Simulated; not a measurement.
**SiH (quartet): PBE, BLYP, r2SCAN, B97M-V, PBE0, B3LYP over vertical spin and charge gaps, def2-QZVPP**

How well do these functionals follow the top wave-function level for SiH (quartet) over vertical spin and charge gaps?

Computed with an electronic-structure code, Gaussian basis. Level: def2-QZVPP, all electrons in the functionals.

The runs, in order: PBE, BLYP, r2SCAN, B97M-V, PBE0, B3LYP, at charge 0, quartet; charge 0, doublet; charge 0, sextet; charge 1, triplet; charge 1, quintet.

## 1. What is computed

The geometry is a PBE0/def2-TZVP stationary point (not a proven minimum).

2 atoms, charge 0, spin multiplicity 4.

Atoms are counted from 1 here; the program's logs count them from 0.

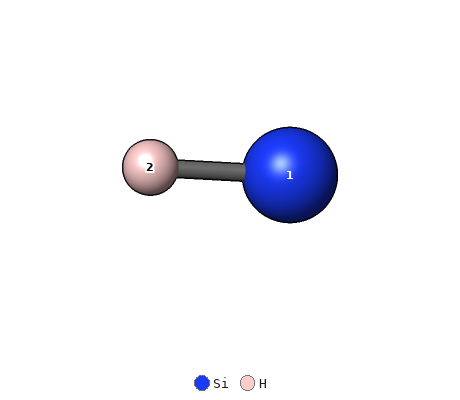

The geometry (silicon blue, hydrogen pink); atoms are numbered from 1 in the order of the file.

No dispersion term is added; B97M-V holds VV10 nonlocal correlation. B3LYP takes the VWN-RPA correlation.

The geometry shown and the zero of energy belong to the point charge 0, quartet. The yardstick, UCCSD(T), and other wave-function levels (R restricted, U unrestricted, valence and pair active spaces) come from earlier runs.

## 2. PBE, charge 0, quartet

Input file in.yaml:

```yaml
crystal:
  periodic: [false, false, false]
  atoms:
    - {symbol: Si, position_ang: [0.000000, 0.000000, 0.000000]}
    - {symbol: H, position_ang: [0.000000, 0.000000, 1.499536]}
basis:
  gaussian: {orbitals: "def2-QZVPP.json"}
magnetization: {spin_polarized: true, initial_magnetization: 3}
hamiltonian: {xc: {name: PBE}}
output: {orbitals: {seedname: orbitals}}
```

Command:

```
> dft run in.yaml --threads 2 --pin off --events-out ev --progress --plain --max-ram 24576MiB --backend cuda --devices 0, --max-vram 18GiB
```

The log of the run:

```text
Functional definition: PBE
  name "PBE"
  cite "Perdew, Burke & Ernzerhof, Phys. Rev. Lett. 77, 3865 (1996) doi:10.1103/PhysRevLett.77.3865"
  parent pbe
  parameter kappa = 0.804
  parameter beta = 0.06672455060314922
  exchange = pbe_x(kappa = kappa, mu = beta*pi^2/3)
  correlation = pbe_c(beta = beta)
419 factors; their error is unknown
mean field evaluation 1: about -7884.9636 eV, gradient 8.8e0 eV
mean field evaluation 2: about -7884.7584 eV, gradient 1.0e1 eV
mean field evaluation 4: about -7885.5519 eV, gradient 5.3e-1 eV
mean field evaluation 8: about -7885.5513 eV, gradient 3.3e-2 eV
mean field -7885.55134448 eV, -289.7886668910 hartree, gradient 2.8e-5 eV, S^2 3.750885; 0 other end points of the search recorded, 0 dependent functions left out
reference -7885.55138140 eV, -289.7886682476 hartree; 9, 6 occupied and 91, 94 virtual orbitals, 419 factors
Total energy: -7885.55138140 eV, -289.7886682476 hartree
```

Run time: 3.4 s. Hardware: 1 × H100 (card shared with other runs) with 2 threads of AMD EPYC 7R13, shared host; peak host memory 0.73 GiB.

From the report: ⟨S²⟩ of the determinant 3.751 (pure quartet: 3.75).

## 3. PBE, charge 0, doublet

in.yaml, as its differences from that of step 2:

```diff
@@ -7,3 +7,3 @@
   gaussian: {orbitals: "def2-QZVPP.json"}
-magnetization: {spin_polarized: true, initial_magnetization: 3}
+magnetization: {spin_polarized: true, initial_magnetization: 1}
 hamiltonian: {xc: {name: PBE}}
```

Launched as before.

The log of the run (excerpt; [...] marks lines left out):

```text
Functional definition: PBE
  name "PBE"
  cite "Perdew, Burke & Ernzerhof, Phys. Rev. Lett. 77, 3865 (1996) doi:10.1103/PhysRevLett.77.3865"
  parent pbe
[...]
419 factors; their error is unknown
[...]
mean field -7887.14818734 eV, -289.8473497838 hartree, gradient 2.9e-5 eV, S^2 0.755537; 4 other end points of the search recorded, 0 dependent functions left out
reference -7887.14822101 eV, -289.8473510209 hartree; 8, 7 occupied and 92, 93 virtual orbitals, 419 factors
Total energy: -7887.14822101 eV, -289.8473510209 hartree
```

Wall time 4.3 s (1 × H100 (card shared with other runs) with 2 threads of AMD EPYC 7R13, shared host); peak host memory 0.73 GiB.

From the report: ⟨S²⟩ of the determinant 0.756 (pure doublet: 0.75).

From charge 0, quartet: -1.597 eV.

## 4. PBE, charge 0, sextet

in.yaml, as its differences from that of step 3:

```diff
@@ -7,3 +7,3 @@
   gaussian: {orbitals: "def2-QZVPP.json"}
-magnetization: {spin_polarized: true, initial_magnetization: 1}
+magnetization: {spin_polarized: true, initial_magnetization: 5}
 hamiltonian: {xc: {name: PBE}}
```

Same command.

The log of the run (excerpt; [...] marks lines left out):

```text
Functional definition: PBE
  name "PBE"
  cite "Perdew, Burke & Ernzerhof, Phys. Rev. Lett. 77, 3865 (1996) doi:10.1103/PhysRevLett.77.3865"
  parent pbe
[...]
419 factors; their error is unknown
[...]
mean field -7875.50097229 eV, -289.4193225255 hartree, gradient 5.9e-5 eV, S^2 8.750013; 0 other end points of the search recorded, 0 dependent functions left out
reference -7875.50100675 eV, -289.4193237918 hartree; 10, 5 occupied and 90, 95 virtual orbitals, 419 factors
Total energy: -7875.50100675 eV, -289.4193237918 hartree
```

It took 4.8 s on 1 × H100 (card shared with other runs) with 2 threads of AMD EPYC 7R13, shared host; peak host memory 0.73 GiB.

From the report: ⟨S²⟩ of the determinant 8.750 (pure sextet: 8.75).

From charge 0, quartet: +10.050 eV.

## 5. PBE, charge 1, triplet

in.yaml, as its differences from that of step 4:

```diff
@@ -7,3 +7,4 @@
   gaussian: {orbitals: "def2-QZVPP.json"}
-magnetization: {spin_polarized: true, initial_magnetization: 5}
+total_charge: 1
+magnetization: {spin_polarized: true, initial_magnetization: 2}
 hamiltonian: {xc: {name: PBE}}
```

Launched as before.

The log of the run (excerpt; [...] marks lines left out):

```text
Functional definition: PBE
  name "PBE"
  cite "Perdew, Burke & Ernzerhof, Phys. Rev. Lett. 77, 3865 (1996) doi:10.1103/PhysRevLett.77.3865"
  parent pbe
[...]
419 factors; their error is unknown
[...]
mean field -7877.08877592 eV, -289.4776732326 hartree, gradient 7.0e-5 eV, S^2 2.003260; 3 other end points of the search recorded, 0 dependent functions left out
reference -7877.08881741 eV, -289.4776747573 hartree; 8, 6 occupied and 92, 94 virtual orbitals, 419 factors
Total energy: -7877.08881741 eV, -289.4776747573 hartree
```

Wall time 3.4 s (1 × H100 (card shared with other runs) with 2 threads of AMD EPYC 7R13, shared host); peak host memory 0.73 GiB.

From the report: ⟨S²⟩ of the determinant 2.003 (pure triplet: 2.00).

From charge 0, quartet: +8.463 eV.

## 6. PBE, charge 1, quintet

in.yaml, as its differences from that of step 5:

```diff
@@ -8,3 +8,3 @@
 total_charge: 1
-magnetization: {spin_polarized: true, initial_magnetization: 2}
+magnetization: {spin_polarized: true, initial_magnetization: 4}
 hamiltonian: {xc: {name: PBE}}
```

The command is unchanged.

The log of the run (excerpt; [...] marks lines left out):

```text
Functional definition: PBE
  name "PBE"
  cite "Perdew, Burke & Ernzerhof, Phys. Rev. Lett. 77, 3865 (1996) doi:10.1103/PhysRevLett.77.3865"
  parent pbe
[...]
419 factors; their error is unknown
[...]
mean field -7870.46810749 eV, -289.2343681553 hartree, gradient 7.0e-6 eV, S^2 6.000014; 0 other end points of the search recorded, 0 dependent functions left out
reference -7870.46815158 eV, -289.2343697755 hartree; 9, 5 occupied and 91, 95 virtual orbitals, 419 factors
Total energy: -7870.46815158 eV, -289.2343697755 hartree
```

It took 1.9 s on 1 × H100 (card shared with other runs) with 2 threads of AMD EPYC 7R13, shared host; peak host memory 0.73 GiB.

From the report: ⟨S²⟩ of the determinant 6.000 (pure quintet: 6.00).

From charge 0, quartet: +15.083 eV.

## 7. BLYP, charge 0, quartet

Input file in.yaml:

```yaml
crystal:
  periodic: [false, false, false]
  atoms:
    - {symbol: Si, position_ang: [0.000000, 0.000000, 0.000000]}
    - {symbol: H, position_ang: [0.000000, 0.000000, 1.499536]}
basis:
  gaussian: {orbitals: "def2-QZVPP.json"}
magnetization: {spin_polarized: true, initial_magnetization: 3}
hamiltonian: {xc: {name: BLYP}}
```

The command is unchanged.

The log of the run (excerpt; [...] marks lines left out):

```text
Functional definition: BLYP
  name "BLYP"
  cite "Becke, Phys. Rev. A 38, 3098 (1988) doi:10.1103/PhysRevA.38.3098"
  cite "Lee, Yang & Parr, Phys. Rev. B 37, 785 (1988) doi:10.1103/PhysRevB.37.785"
[...]
419 factors; their error is unknown
[...]
mean field -7889.51951992 eV, -289.9344946486 hartree, gradient 3.3e-5 eV, S^2 3.751072; 0 other end points of the search recorded, 0 dependent functions left out
reference -7889.51975208 eV, -289.9345031804 hartree; 9, 6 occupied and 91, 94 virtual orbitals, 419 factors
Total energy: -7889.51975208 eV, -289.9345031804 hartree
```

Run time: 3 s. Hardware: 1 × H100 (card shared with other runs) with 2 threads of AMD EPYC 7R13, shared host; peak host memory 0.74 GiB.

From the report: ⟨S²⟩ of the determinant 3.751 (pure quartet: 3.75).

## 8. BLYP, charge 0, doublet

in.yaml, as its differences from that of step 7:

```diff
@@ -7,3 +7,3 @@
   gaussian: {orbitals: "def2-QZVPP.json"}
-magnetization: {spin_polarized: true, initial_magnetization: 3}
+magnetization: {spin_polarized: true, initial_magnetization: 1}
 hamiltonian: {xc: {name: BLYP}}
```

Launched as before.

The log of the run (excerpt; [...] marks lines left out):

```text
Functional definition: BLYP
  name "BLYP"
  cite "Becke, Phys. Rev. A 38, 3098 (1988) doi:10.1103/PhysRevA.38.3098"
  cite "Lee, Yang & Parr, Phys. Rev. B 37, 785 (1988) doi:10.1103/PhysRevB.37.785"
[...]
419 factors; their error is unknown
[...]
mean field -7891.43485891 eV, -290.0048820581 hartree, gradient 5.5e-5 eV, S^2 0.754066; 4 other end points of the search recorded, 0 dependent functions left out
reference -7891.43509251 eV, -290.0048906430 hartree; 8, 7 occupied and 92, 93 virtual orbitals, 419 factors
Total energy: -7891.43509251 eV, -290.0048906430 hartree
```

Run time: 5.5 s. Hardware: 1 × H100 (card shared with other runs) with 2 threads of AMD EPYC 7R13, shared host; peak host memory 0.73 GiB.

From the report: ⟨S²⟩ of the determinant 0.754 (pure doublet: 0.75).

From charge 0, quartet: -1.915 eV.

## 9. BLYP, charge 0, sextet

in.yaml, as its differences from that of step 8:

```diff
@@ -7,3 +7,3 @@
   gaussian: {orbitals: "def2-QZVPP.json"}
-magnetization: {spin_polarized: true, initial_magnetization: 1}
+magnetization: {spin_polarized: true, initial_magnetization: 5}
 hamiltonian: {xc: {name: BLYP}}
```

Same command.

The log of the run (excerpt; [...] marks lines left out):

```text
Functional definition: BLYP
  name "BLYP"
  cite "Becke, Phys. Rev. A 38, 3098 (1988) doi:10.1103/PhysRevA.38.3098"
  cite "Lee, Yang & Parr, Phys. Rev. B 37, 785 (1988) doi:10.1103/PhysRevB.37.785"
[...]
419 factors; their error is unknown
[...]
mean field -7879.02031839 eV, -289.5486561090 hartree, gradient 6.7e-6 eV, S^2 8.750013; 0 other end points of the search recorded, 0 dependent functions left out
reference -7879.02060107 eV, -289.5486664974 hartree; 10, 5 occupied and 90, 95 virtual orbitals, 419 factors
Total energy: -7879.02060107 eV, -289.5486664974 hartree
```

Wall time 4.2 s (1 × H100 (card shared with other runs) with 2 threads of AMD EPYC 7R13, shared host); peak host memory 0.73 GiB.

From the report: ⟨S²⟩ of the determinant 8.750 (pure sextet: 8.75).

From charge 0, quartet: +10.499 eV.

## 10. BLYP, charge 1, triplet

in.yaml, as its differences from that of step 9:

```diff
@@ -7,3 +7,4 @@
   gaussian: {orbitals: "def2-QZVPP.json"}
-magnetization: {spin_polarized: true, initial_magnetization: 5}
+total_charge: 1
+magnetization: {spin_polarized: true, initial_magnetization: 2}
 hamiltonian: {xc: {name: BLYP}}
```

Same command.

The log of the run (excerpt; [...] marks lines left out):

```text
Functional definition: BLYP
  name "BLYP"
  cite "Becke, Phys. Rev. A 38, 3098 (1988) doi:10.1103/PhysRevA.38.3098"
  cite "Lee, Yang & Parr, Phys. Rev. B 37, 785 (1988) doi:10.1103/PhysRevB.37.785"
[...]
419 factors; their error is unknown
[...]
mean field -7881.39135427 eV, -289.6357900704 hartree, gradient 1.5e-5 eV, S^2 2.003364; 3 other end points of the search recorded, 0 dependent functions left out
reference -7881.39160016 eV, -289.6357991067 hartree; 8, 6 occupied and 92, 94 virtual orbitals, 419 factors
Total energy: -7881.39160016 eV, -289.6357991067 hartree
```

Wall time 3.9 s (1 × H100 (card shared with other runs) with 2 threads of AMD EPYC 7R13, shared host); peak host memory 0.73 GiB.

From the report: ⟨S²⟩ of the determinant 2.003 (pure triplet: 2.00).

From charge 0, quartet: +8.128 eV.

## 11. BLYP, charge 1, quintet

in.yaml, as its differences from that of step 10:

```diff
@@ -8,3 +8,3 @@
 total_charge: 1
-magnetization: {spin_polarized: true, initial_magnetization: 2}
+magnetization: {spin_polarized: true, initial_magnetization: 4}
 hamiltonian: {xc: {name: BLYP}}
```

The command is unchanged.

The log of the run (excerpt; [...] marks lines left out):

```text
Functional definition: BLYP
  name "BLYP"
  cite "Becke, Phys. Rev. A 38, 3098 (1988) doi:10.1103/PhysRevA.38.3098"
  cite "Lee, Yang & Parr, Phys. Rev. B 37, 785 (1988) doi:10.1103/PhysRevB.37.785"
[...]
419 factors; their error is unknown
[...]
mean field -7874.28398457 eV, -289.3745990516 hartree, gradient 1.6e-5 eV, S^2 6.000013; 0 other end points of the search recorded, 0 dependent functions left out
reference -7874.28428368 eV, -289.3746100437 hartree; 9, 5 occupied and 91, 95 virtual orbitals, 419 factors
Total energy: -7874.28428368 eV, -289.3746100437 hartree
```

Run time: 3.3 s. Hardware: 1 × H100 (card shared with other runs) with 2 threads of AMD EPYC 7R13, shared host; peak host memory 0.73 GiB.

From the report: ⟨S²⟩ of the determinant 6.000 (pure quintet: 6.00).

From charge 0, quartet: +15.235 eV.

## 12. r2SCAN, charge 0, quartet

Input file in.yaml:

```yaml
crystal:
  periodic: [false, false, false]
  atoms:
    - {symbol: Si, position_ang: [0.000000, 0.000000, 0.000000]}
    - {symbol: H, position_ang: [0.000000, 0.000000, 1.499536]}
basis:
  gaussian: {orbitals: "def2-QZVPP.json"}
magnetization: {spin_polarized: true, initial_magnetization: 3}
hamiltonian: {xc: {name: r2SCAN}}
```

The command is unchanged.

The log of the run (excerpt; [...] marks lines left out):

```text
Functional definition: r2SCAN
  name "r2SCAN"
  cite "Furness, Kaplan, Ning, Perdew & Sun, J. Phys. Chem. Lett. 11, 8208 (2020) doi:10.1021/acs.jpclett.0c02405"
  cite "Furness, Kaplan, Ning, Perdew & Sun, J. Phys. Chem. Lett. 11, 9248 (2020) doi:10.1021/acs.jpclett.0c03077"
  parent r2scan
[...]
419 factors; their error is unknown
[...]
mean field -7889.00511852 eV, -289.9155907458 hartree, gradient 5.4e-6 eV, S^2 3.751559; 0 other end points of the search recorded, 0 dependent functions left out
reference -7889.00513418 eV, -289.9155913212 hartree; 9, 6 occupied and 91, 94 virtual orbitals, 419 factors
Total energy: -7889.00513418 eV, -289.9155913212 hartree
```

It took 4.7 s on 1 × H100 (card shared with other runs) with 2 threads of AMD EPYC 7R13, shared host; peak host memory 0.74 GiB.

From the report: ⟨S²⟩ of the determinant 3.752 (pure quartet: 3.75).

## 13. r2SCAN, charge 0, doublet

in.yaml, as its differences from that of step 12:

```diff
@@ -7,3 +7,3 @@
   gaussian: {orbitals: "def2-QZVPP.json"}
-magnetization: {spin_polarized: true, initial_magnetization: 3}
+magnetization: {spin_polarized: true, initial_magnetization: 1}
 hamiltonian: {xc: {name: r2SCAN}}
```

Launched as before.

The log of the run (excerpt; [...] marks lines left out):

```text
Functional definition: r2SCAN
  name "r2SCAN"
  cite "Furness, Kaplan, Ning, Perdew & Sun, J. Phys. Chem. Lett. 11, 8208 (2020) doi:10.1021/acs.jpclett.0c02405"
  cite "Furness, Kaplan, Ning, Perdew & Sun, J. Phys. Chem. Lett. 11, 9248 (2020) doi:10.1021/acs.jpclett.0c03077"
  parent r2scan
[...]
419 factors; their error is unknown
[...]
mean field -7890.37537244 eV, -289.9659466487 hartree, gradient 2.2e-5 eV, S^2 0.761293; 4 other end points of the search recorded, 0 dependent functions left out
reference -7890.37538727 eV, -289.9659471937 hartree; 8, 7 occupied and 92, 93 virtual orbitals, 419 factors
Total energy: -7890.37538727 eV, -289.9659471937 hartree
```

It took 6.5 s on 1 × H100 (card shared with other runs) with 2 threads of AMD EPYC 7R13, shared host; peak host memory 0.75 GiB.

From the report: ⟨S²⟩ of the determinant 0.761 (pure doublet: 0.75).

From charge 0, quartet: -1.370 eV.

## 14. r2SCAN, charge 0, sextet

in.yaml, as its differences from that of step 13:

```diff
@@ -7,3 +7,3 @@
   gaussian: {orbitals: "def2-QZVPP.json"}
-magnetization: {spin_polarized: true, initial_magnetization: 1}
+magnetization: {spin_polarized: true, initial_magnetization: 5}
 hamiltonian: {xc: {name: r2SCAN}}
```

Same command.

The log of the run (excerpt; [...] marks lines left out):

```text
Functional definition: r2SCAN
  name "r2SCAN"
  cite "Furness, Kaplan, Ning, Perdew & Sun, J. Phys. Chem. Lett. 11, 8208 (2020) doi:10.1021/acs.jpclett.0c02405"
  cite "Furness, Kaplan, Ning, Perdew & Sun, J. Phys. Chem. Lett. 11, 9248 (2020) doi:10.1021/acs.jpclett.0c03077"
  parent r2scan
[...]
419 factors; their error is unknown
[...]
mean field -7879.26139460 eV, -289.5575154963 hartree, gradient 6.2e-5 eV, S^2 8.750086; 0 other end points of the search recorded, 0 dependent functions left out
reference -7879.26140861 eV, -289.5575160112 hartree; 10, 5 occupied and 90, 95 virtual orbitals, 419 factors
Total energy: -7879.26140861 eV, -289.5575160112 hartree
```

Run time: 2.2 s. Hardware: 1 × H100 (card shared with other runs) with 2 threads of AMD EPYC 7R13, shared host; peak host memory 0.74 GiB.

From the report: ⟨S²⟩ of the determinant 8.750 (pure sextet: 8.75).

From charge 0, quartet: +9.744 eV.

## 15. r2SCAN, charge 1, triplet

in.yaml, as its differences from that of step 14:

```diff
@@ -7,3 +7,4 @@
   gaussian: {orbitals: "def2-QZVPP.json"}
-magnetization: {spin_polarized: true, initial_magnetization: 5}
+total_charge: 1
+magnetization: {spin_polarized: true, initial_magnetization: 2}
 hamiltonian: {xc: {name: r2SCAN}}
```

Same command.

The log of the run (excerpt; [...] marks lines left out):

```text
Functional definition: r2SCAN
  name "r2SCAN"
  cite "Furness, Kaplan, Ning, Perdew & Sun, J. Phys. Chem. Lett. 11, 8208 (2020) doi:10.1021/acs.jpclett.0c02405"
  cite "Furness, Kaplan, Ning, Perdew & Sun, J. Phys. Chem. Lett. 11, 9248 (2020) doi:10.1021/acs.jpclett.0c03077"
  parent r2scan
[...]
419 factors; their error is unknown
[...]
mean field -7880.40386584 eV, -289.5995005402 hartree, gradient 4.9e-5 eV, S^2 2.007231; 3 other end points of the search recorded, 0 dependent functions left out
reference -7880.40388101 eV, -289.5995010976 hartree; 8, 6 occupied and 92, 94 virtual orbitals, 419 factors
Total energy: -7880.40388101 eV, -289.5995010976 hartree
```

It took 2.8 s on 1 × H100 (card shared with other runs) with 2 threads of AMD EPYC 7R13, shared host; peak host memory 0.74 GiB.

From the report: ⟨S²⟩ of the determinant 2.007 (pure triplet: 2.00).

From charge 0, quartet: +8.601 eV.

## 16. r2SCAN, charge 1, quintet

in.yaml, as its differences from that of step 15:

```diff
@@ -8,3 +8,3 @@
 total_charge: 1
-magnetization: {spin_polarized: true, initial_magnetization: 2}
+magnetization: {spin_polarized: true, initial_magnetization: 4}
 hamiltonian: {xc: {name: r2SCAN}}
```

Same command.

The log of the run (excerpt; [...] marks lines left out):

```text
Functional definition: r2SCAN
  name "r2SCAN"
  cite "Furness, Kaplan, Ning, Perdew & Sun, J. Phys. Chem. Lett. 11, 8208 (2020) doi:10.1021/acs.jpclett.0c02405"
  cite "Furness, Kaplan, Ning, Perdew & Sun, J. Phys. Chem. Lett. 11, 9248 (2020) doi:10.1021/acs.jpclett.0c03077"
  parent r2scan
[...]
419 factors; their error is unknown
[...]
mean field -7874.23623941 eV, -289.3728444492 hartree, gradient 8.2e-6 eV, S^2 6.000084; 0 other end points of the search recorded, 0 dependent functions left out
reference -7874.23625512 eV, -289.3728450267 hartree; 9, 5 occupied and 91, 95 virtual orbitals, 419 factors
Total energy: -7874.23625512 eV, -289.3728450267 hartree
```

Run time: 3.8 s. Hardware: 1 × H100 (card shared with other runs) with 2 threads of AMD EPYC 7R13, shared host; peak host memory 0.74 GiB.

From the report: ⟨S²⟩ of the determinant 6.000 (pure quintet: 6.00).

From charge 0, quartet: +14.769 eV.

## 17. B97M-V, charge 0, quartet

Input file in.yaml:

```yaml
crystal:
  periodic: [false, false, false]
  atoms:
    - {symbol: Si, position_ang: [0.000000, 0.000000, 0.000000]}
    - {symbol: H, position_ang: [0.000000, 0.000000, 1.499536]}
basis:
  gaussian: {orbitals: "def2-QZVPP.json"}
magnetization: {spin_polarized: true, initial_magnetization: 3}
hamiltonian: {xc: {name: B97M-V}}
```

Launched as before.

The log of the run (excerpt; [...] marks lines left out):

```text
Functional definition: B97M-V
  name "B97M-V"
  cite "Mardirossian & Head-Gordon, J. Chem. Phys. 142, 074111 (2015) doi:10.1063/1.4907719"
  cite "Becke, J. Chem. Phys. 107, 8554 (1997) doi:10.1063/1.475007"
  cite "Vydrov & Van Voorhis, J. Chem. Phys. 133, 244103 (2010) doi:10.1063/1.3521275"
  # Of w^i u^j: cxij and so on, Table III.
[...]
  gx(w, u) = cx00 + cx01*u + cx02*u^2 + (cx10 + cx11*u)*w
[...]
  gos(w, u) = cos00 + cos01*u + cos03*u^3 + cos10*w + cos32*w^3*u^2
[...]
      + integral(e_c_pw_mod_opposite_spin*gos(b97_w_opposite, b97_u_opposite)) + vv10(b, c)
419 factors; their error is unknown
[...]
mean field -7887.44307463 eV, -289.8581866919 hartree, gradient 6.8e-5 eV, S^2 3.752216; 0 other end points of the search recorded, 0 dependent functions left out
reference -7887.44312654 eV, -289.8581885993 hartree; 9, 6 occupied and 91, 94 virtual orbitals, 419 factors
Total energy: -7887.44312654 eV, -289.8581885993 hartree
```

It took 3.8 s on 1 × H100 (card shared with other runs) with 2 threads of AMD EPYC 7R13, shared host; peak host memory 0.77 GiB.

From the report: ⟨S²⟩ of the determinant 3.752 (pure quartet: 3.75).

[end of part 1 of 2]
